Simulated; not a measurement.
# Single-point calculation of CsI

The run: single-point calculation of CsI (2 atoms in the cell). Method and program: DFT, PBEsol, all-electron LAPW, Dirac equation with spin-orbit coupling; levels at fixed fractional wave vectors of a strained or displaced cell.

The structure derives from a Materials Project entry. It belongs to a series of runs on one base structure; here: film at in-plane strain -0.01. Figures and captions count atoms from 1; the log counts them from 0 in places.

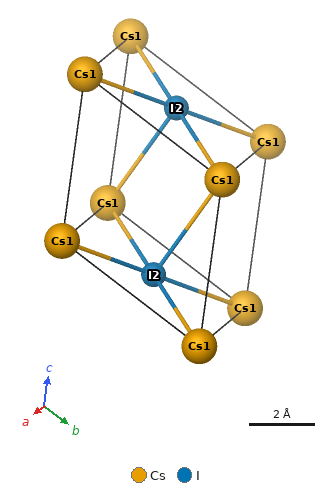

*The input geometry (ball-and-stick view of the reduced cell, seen slightly off an axis; atoms are numbered from 1 in the order of the input).*

Near neighbours in the crystal (not all of them lie inside the picture): Cs has 6 I at 3.78 to 3.83 Å; I has 6 Cs at 3.78 to 3.83 Å.

**Summary**

```json
{"quantity": "outcome", "value": "converged"}
{"quantity": "space group (tolerance 0.01 Å)", "value": "I4/mmm (139)"}
{"quantity": "electrons in bands (core shells apart)", "value": "50"}
{"quantity": "free energy", "value": "−405527.9455 eV"}
{"quantity": "Fermi energy", "value": "4.355 eV"}
{"quantity": "gap on the k-point mesh", "value": "3.61 eV"}
{"quantity": "net moment of the cell", "value": "0.00 μB"}
{"quantity": "integrated absolute moment", "value": "0.00 μB"}
{"quantity": "pressure", "value": "0.20 GPa"}
{"quantity": "largest force (length of the vector)", "value": "under 0.001 eV/Å"}
{"quantity": "hardware", "value": "1 thread of Intel Xeon (Granite Rapids), 64 GiB of memory available, shared host"}
{"quantity": "wall time", "value": "51 s"}
{"quantity": "peak memory", "value": "0.52 GiB"}
```

**Input**
```yaml
crystal:
  lattice:
    - [3.78061132467, 3.78061132467, 0.0]
    - [-3.78061132467, 3.78061132467, 0.0]
    - [0.0, 3.78061132467, 3.82740912493]
  atoms:
    - { symbol: Cs, position: [0.0, 0.0, 0.0] }
    - { symbol: I, position: [0.5, 0.5, 0.0] }
kpoints:
  mp_grid: { grid: [6, 6, 6] }
scf:
  occupations: { method: fixed }
  convergence: { dr2_threshold: 1.0e-10 }
hamiltonian:
  xc: pbesol
  pseudopotentials: { kind: all_electron, lapw: { basis_error: 0.0005 } }
magnetization:
  noncollinear: true
  spin_orbit: true
output:
  forces: true
  stress: true
  eigenstates:
    kpoints:
      - [0.0, 0.0, 0.0]
      - [-0.5, 0.5, 0.0]
      - [-0.5, -0.5, -0.5]
      - [0.0, 0.0, -0.5]
      - [0.0, -0.5, -0.5]
      - [0.0, 0.5, 0.0]
      - [-0.5, 0.0, 0.0]
      - [-0.5, 0.0, -0.5]
  eigenvalues: true
```

Run as:
```bash
dft run input.yaml --threads 1 --pin off --max-ram 3072MiB --backend cpu --events-out ev --progress --plain --runs-dir out
```

**What the program printed**
```
LAPW: plane waves up to 5.371 Å⁻¹, error target 5.0e-4 eV per atom; Dirac's equation on spinors; I in spheres of 1.890 Å, 25 of its electrons in bands; Cs in spheres of 1.891 Å, 25 of its electrons in bands (how accurate: hamiltonian.pseudopotentials.lapw.basis_error, Limitations)
Engine: dft, x86_64-unknown-linux-gnu
Pseudopotentials: kind: all_electron
Pseudopotential: Cs, LAPW, valence charge 25, lapw/all_electron/dirac/gaussian/Cs, Dirac's equation, gaussian nucleus
Pseudopotential: I, LAPW, valence charge 25, lapw/all_electron/dirac/gaussian/I, Dirac's equation, gaussian nucleus
Functional definition: PBEsol
  exchange = pbesol_x
  correlation = pbesol_c
davidson cushion auto → on  (no smearing: the cushion is to keep the highest requested band from converging to the state above it; pin scf.eigensolver.cushion to override)
non-collinear run that drives no moment, with spin-orbit: no starting moment large enough to seed its density (crystal.atoms[].spin), no starting occupations that ask for one, no magnetisation constraint and no magnetic field, so the semilocal B_xc is pinned to zero
Crystal: 2 atoms, lattice volume = 109.410 Å³
Basis set: ecut = 109.91429019919782 eV, 283 PW (Γ), exchange–correlation at level 2
Bands: 60, of which v1, the nominal top of the filled ones, is band 50 counted from 1 (49 counted from 0)
Symmetry: 16 space group operations + 16 with time reversal
Magnetic group: BNS 139.532 (UNI 1192), of the structure as read, at distance tolerance 4.8e-5 Å
k-points: 30 of 216
Non-local potential: Cs, projectors of the file, none
Non-local potential: I, projectors of the file, none
Initial density: superposition of atomic densities (chi_scale 0.1, normalization cell, long waves kept (reshape's long-wave potential 0.00 eV rms))
Initial wavefunctions: plane waves of lowest kinetic energy (no species holds an atomic orbital)
Functional: x = pbesol(κ = 0.804, μ = 0.12345679012345678), c = pbesol(β = 0.046)
iter 1 solved again at ethr=5.64e-4 eV; its pass at ethr=1.00e-1 eV (dr2=2.82e-1 eV) is discarded
SCF iter   1: F=—  HF=-405528.049609 eV  |F-HF|=—  |Δ(HF+E_count)|=         —  Δρ=8.71e-3  dr2=2.82e-1  dr2_m=0.00e0 (ungated)  ethr=5.64e-4  |M|=0.00e0 ∫|m|=0.00e0 μB  β_m=0.30  ⟨swp⟩=2.9  Hψ=10926  notcnv=0
preconditioner: auto → Resta (q_TF=auto, 2.394 Å⁻¹)  ε∞=2.4  [insulator: Δε(μ)=3.905 eV  Ē_g=11.130 eV  n_scr=26 (ndim 8)  ℏωp=13.3 eV  f_vac=0.258  ε∞_Penn≈2.4]
spin=Noncollinear: Resta preconditioning applied to the charge; magnetization (m_x, m_y, m_z) channels mix plain (no charge-response kernel on spin).
SCF iter   2: F=—  HF=-405527.958963 eV  |F-HF|=—  |Δ(HF+E_count)|=   9.06e-2  Δρ=6.16e-3  dr2=1.44e-1  dr2_m=0.00e0 (ungated)  ethr=5.64e-4  |M|=0.00e0 ∫|m|=0.00e0 μB  β_m=0.49  ⟨swp⟩=2.0  Hψ=6120  notcnv=0
SCF iter   3: F=—  HF=-405527.931216 eV  |F-HF|=—  |Δ(HF+E_count)|=   2.77e-2  Δρ=2.42e-3  dr2=2.29e-2  dr2_m=0.00e0 (ungated)  ethr=2.88e-4  |M|=0.00e0 ∫|m|=0.00e0 μB  β_m=0.70  ⟨swp⟩=2.2  Hψ=6028  notcnv=0
iter 4 solved again at ethr=1.58e-6 eV; its pass at ethr=4.58e-5 eV (dr2=7.89e-4 eV) is discarded
SCF iter   4: F=—  HF=-405527.943809 eV  |F-HF|=—  |Δ(HF+E_count)|=   1.26e-2  Δρ=4.92e-4  dr2=7.90e-4  dr2_m=0.00e0 (ungated)  ethr=1.58e-6  |M|=0.00e0 ∫|m|=0.00e0 μB  β_m=0.71  ⟨swp⟩=2.2  Hψ=10394  notcnv=0
SCF iter   5: F=—  HF=-405527.945345 eV  |F-HF|=—  |Δ(HF+E_count)|=   1.54e-3  Δρ=1.13e-4  dr2=2.67e-5  dr2_m=0.00e0 (ungated)  ethr=1.58e-6  |M|=0.00e0 ∫|m|=0.00e0 μB  β_m=0.78  ⟨swp⟩=4.0  Hψ=6978  notcnv=0
SCF iter   6: F=—  HF=-405527.945483 eV  |F-HF|=—  |Δ(HF+E_count)|=   1.38e-4  Δρ=3.60e-5  dr2=3.14e-6  dr2_m=0.00e0 (ungated)  ethr=5.34e-8  |M|=0.00e0 ∫|m|=0.00e0 μB  β_m=0.87  ⟨swp⟩=4.3  Hψ=7086  notcnv=0
SCF iter   7: F=—  HF=-405527.945498 eV  |F-HF|=—  |Δ(HF+E_count)|=   1.57e-5  Δρ=1.42e-5  dr2=6.22e-7  dr2_m=0.00e0 (ungated)  ethr=6.29e-9  |M|=0.00e0 ∫|m|=0.00e0 μB  β_m=0.83  ⟨swp⟩=4.3  Hψ=7042  notcnv=0
SCF iter   8: F=—  HF=-405527.945501 eV  |F-HF|=—  |Δ(HF+E_count)|=   2.44e-6  Δρ=4.27e-6  dr2=4.43e-8  dr2_m=0.00e0 (ungated)  ethr=1.24e-9  |M|=0.00e0 ∫|m|=0.00e0 μB  β_m=0.88  ⟨swp⟩=4.5  Hψ=7088  notcnv=0  defer=2
SCF iter   9: F=—  HF=-405527.945501 eV  |F-HF|=—  |Δ(HF+E_count)|=   1.44e-7  Δρ=8.37e-7  dr2=1.48e-9  dr2_m=0.00e0 (ungated)  ethr=8.85e-11  |M|=0.00e0 ∫|m|=0.00e0 μB  β_m=0.94  ⟨swp⟩=4.5  Hψ=7089  notcnv=0
SCF iter  10: F=-405527.945501 eV  HF=-405527.945501 eV  |F-HF|=2.33e-10  |Δ(HF+E_count)|=  5.82e-10  Δρ=1.16e-7  dr2=3.10e-11  dr2_m=0.00e0 (ungated)  ethr=8.23e-12 (applied; sched 2.97e-12)  |M|=0.00e0 ∫|m|=0.00e0 μB  ⟨swp⟩=3.0  Hψ=6518  notcnv=0
SCF 1 converged in 10 iterations: F = -405527.945501 eV  dr2 = 3.10e-11
```

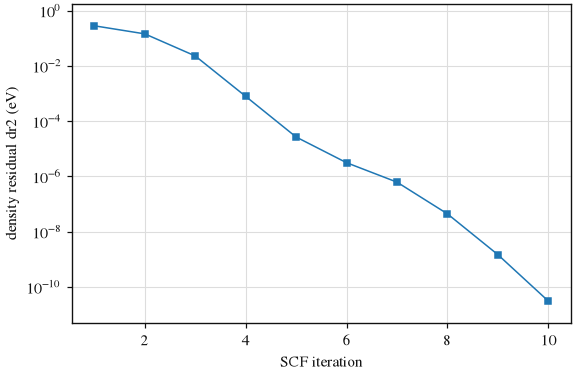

*Convergence of the self-consistent field: density residual dr2 against the SCF iteration.*

The residual falls at every step.

```
NSCF: frozen V_eff on 8 k-points
SCF converged after 10 iterations
Magnetization: |M| = 0.0000 μB,  M = (+0.0000, +0.0000, +0.0000) μB
Absolute magnetization: 0.0000 μB (∫|m|)
  site 0: m = (+0.0000, +0.0000, +0.0000) μB, |m| = 0.0000 μB  (R = 1.89 Å)
  site 1: m = (+0.0000, +0.0000, +0.0000) μB, |m| = 0.0000 μB  (R = 1.89 Å)
Free energy (F): -405527.945501 eV
Harris-Foulkes:  -405527.945501 eV  (|F-HF|=2.33e-10)
Internal energy: -405527.945501 eV  (E = F + TS)
E sigma→0 (E₀):  -405527.945501 eV
Fermi energy:    4.354913 eV
--- Per-component energies (eV) ---
  E_band       = -2983.379583
  E_kinetic    = 430825.386055
  E_xc         = -10022.004288
  E_electrostatic = -826331.327268  (all electrons and nuclei)
  E_smearing   = -0.000000  (= −TS)
  E_closure    = 0.000000  (closes the sum)
  E_atoms      = -405522.171014  (free atoms, spherical and without spin; not in F)
  Σ components = -405527.945501   (vs F -405527.945501, Δ=0.00e0)
  Basis errors (estimates in eV, not in F): energy 2.4e-4 per atom: plane waves 2.2e-4 (1.1e-4 summed), levels above the bands 0.0e0, relativity 3.2e-8, radial functions 1.6e-5, core shells 6.9e-7; eigenvalues (radial functions only) 1.5e-6; not estimated: angular momenta, meshes, grids; target (lapw.basis_error) 5.0e-4; muffin-tin radii I 1.890 Å, Cs 1.891 Å
--- Forces (eV/Å), atoms counted from 1 ---
  atom   1  Cs    -0.00000000     0.00000000     0.00000000
  atom   2  I      0.00000000    -0.00000000     0.00000000
  max |Σ_I F_I| component: 4.04e-28 eV/Å
--- Stress (GPa, compression-positive) ---
        0.294132       0.000000       0.000000
        0.000000       0.294132       0.000000
        0.000000       0.000000      -0.001281
  P = ⅓ Tr σ = 0.1957 GPa (1.957 kbar)
--- Band table (eV; the first three rows and the last of 30) ---
  k-point 0: bands = ["-168.4336", "-168.4336", "-158.9847", "-158.9847", "-145.1855", "-145.1855", "-145.1847", "-145.1847", "-123.1853", "-123.1853", "-112.2129", "-112.2129", "-112.2123", "-112.2123", "-64.3844", "-64.3844", "-64.3834", "-64.3834", "-62.0965", "-62.0965", "-62.0959", "-62.0959", "-62.0947", "-62.0947", "-39.4918", "-39.4918", "-39.4913", "-39.4913", "-37.7772", "-37.7772", "-37.7768", "-37.7768", "-37.7755", "-37.7755", "-15.7186", "-15.7186", "-6.2551", "-6.2551", "-3.6682", "-3.6682", "-2.0405", "-2.0405", "-2.0345", "-2.0345", "3.3176", "3.3176", "4.3378", "4.3378", "4.3549", "4.3549", "7.9690", "7.9690", "9.5775", "9.5775", "9.6386", "9.6386", "9.6696", "9.6696", "10.2197", "10.2197"]
  k-point 1: bands = ["-168.4336", "-168.4336", "-158.9847", "-158.9847", "-145.1855", "-145.1855", "-145.1847", "-145.1847", "-123.1853", "-123.1853", "-112.2129", "-112.2129", "-112.2123", "-112.2123", "-64.3844", "-64.3844", "-64.3834", "-64.3834", "-62.0965", "-62.0965", "-62.0959", "-62.0959", "-62.0947", "-62.0947", "-39.4918", "-39.4918", "-39.4913", "-39.4913", "-37.7772", "-37.7772", "-37.7768", "-37.7768", "-37.7755", "-37.7755", "-15.7147", "-15.7147", "-6.2671", "-6.2671", "-3.6679", "-3.6679", "-2.0660", "-2.0660", "-2.0274", "-2.0274", "3.1674", "3.1674", "4.0365", "4.0365", "4.3162", "4.3162", "8.5948", "8.5948", "9.1330", "9.1330", "10.2166", "10.2166", "10.2670", "10.2670", "10.4307", "10.4307"]
  k-point 2: bands = ["-168.4336", "-168.4336", "-158.9847", "-158.9847", "-145.1855", "-145.1855", "-145.1847", "-145.1847", "-123.1853", "-123.1853", "-112.2129", "-112.2129", "-112.2123", "-112.2123", "-64.3844", "-64.3844", "-64.3834", "-64.3834", "-62.0965", "-62.0965", "-62.0959", "-62.0959", "-62.0947", "-62.0947", "-39.4918", "-39.4918", "-39.4913", "-39.4913", "-37.7772", "-37.7772", "-37.7768", "-37.7768", "-37.7755", "-37.7755", "-15.7071", "-15.7071", "-6.2503", "-6.2503", "-3.7137", "-3.7137", "-2.1439", "-2.1439", "-2.1174", "-2.1174", "3.1513", "3.1513", "3.9052", "3.9052", "4.2773", "4.2773", "8.5468", "8.5468", "9.4954", "9.4954", "10.8275", "10.8275", "11.6868", "11.6868", "11.7777", "11.7777"]
  k-point 29: bands = ["-168.4336", "-168.4336", "-158.9847", "-158.9847", "-145.1855", "-145.1855", "-145.1847", "-145.1847", "-123.1853", "-123.1853", "-112.2129", "-112.2129", "-112.2123", "-112.2123", "-64.3844", "-64.3844", "-64.3834", "-64.3834", "-62.0965", "-62.0965", "-62.0959", "-62.0959", "-62.0947", "-62.0947", "-39.4918", "-39.4918", "-39.4913", "-39.4913", "-37.7772", "-37.7772", "-37.7768", "-37.7768", "-37.7755", "-37.7755", "-15.7026", "-15.7026", "-6.2401", "-6.2401", "-3.7438", "-3.7438", "-2.2484", "-2.2484", "-2.1026", "-2.1026", "3.1654", "3.1654", "3.9583", "3.9583", "4.0799", "4.0799", "8.9453", "8.9453", "10.5065", "10.5065", "10.6565", "10.6565", "11.2762", "11.2762", "11.9642", "11.9642"]
```
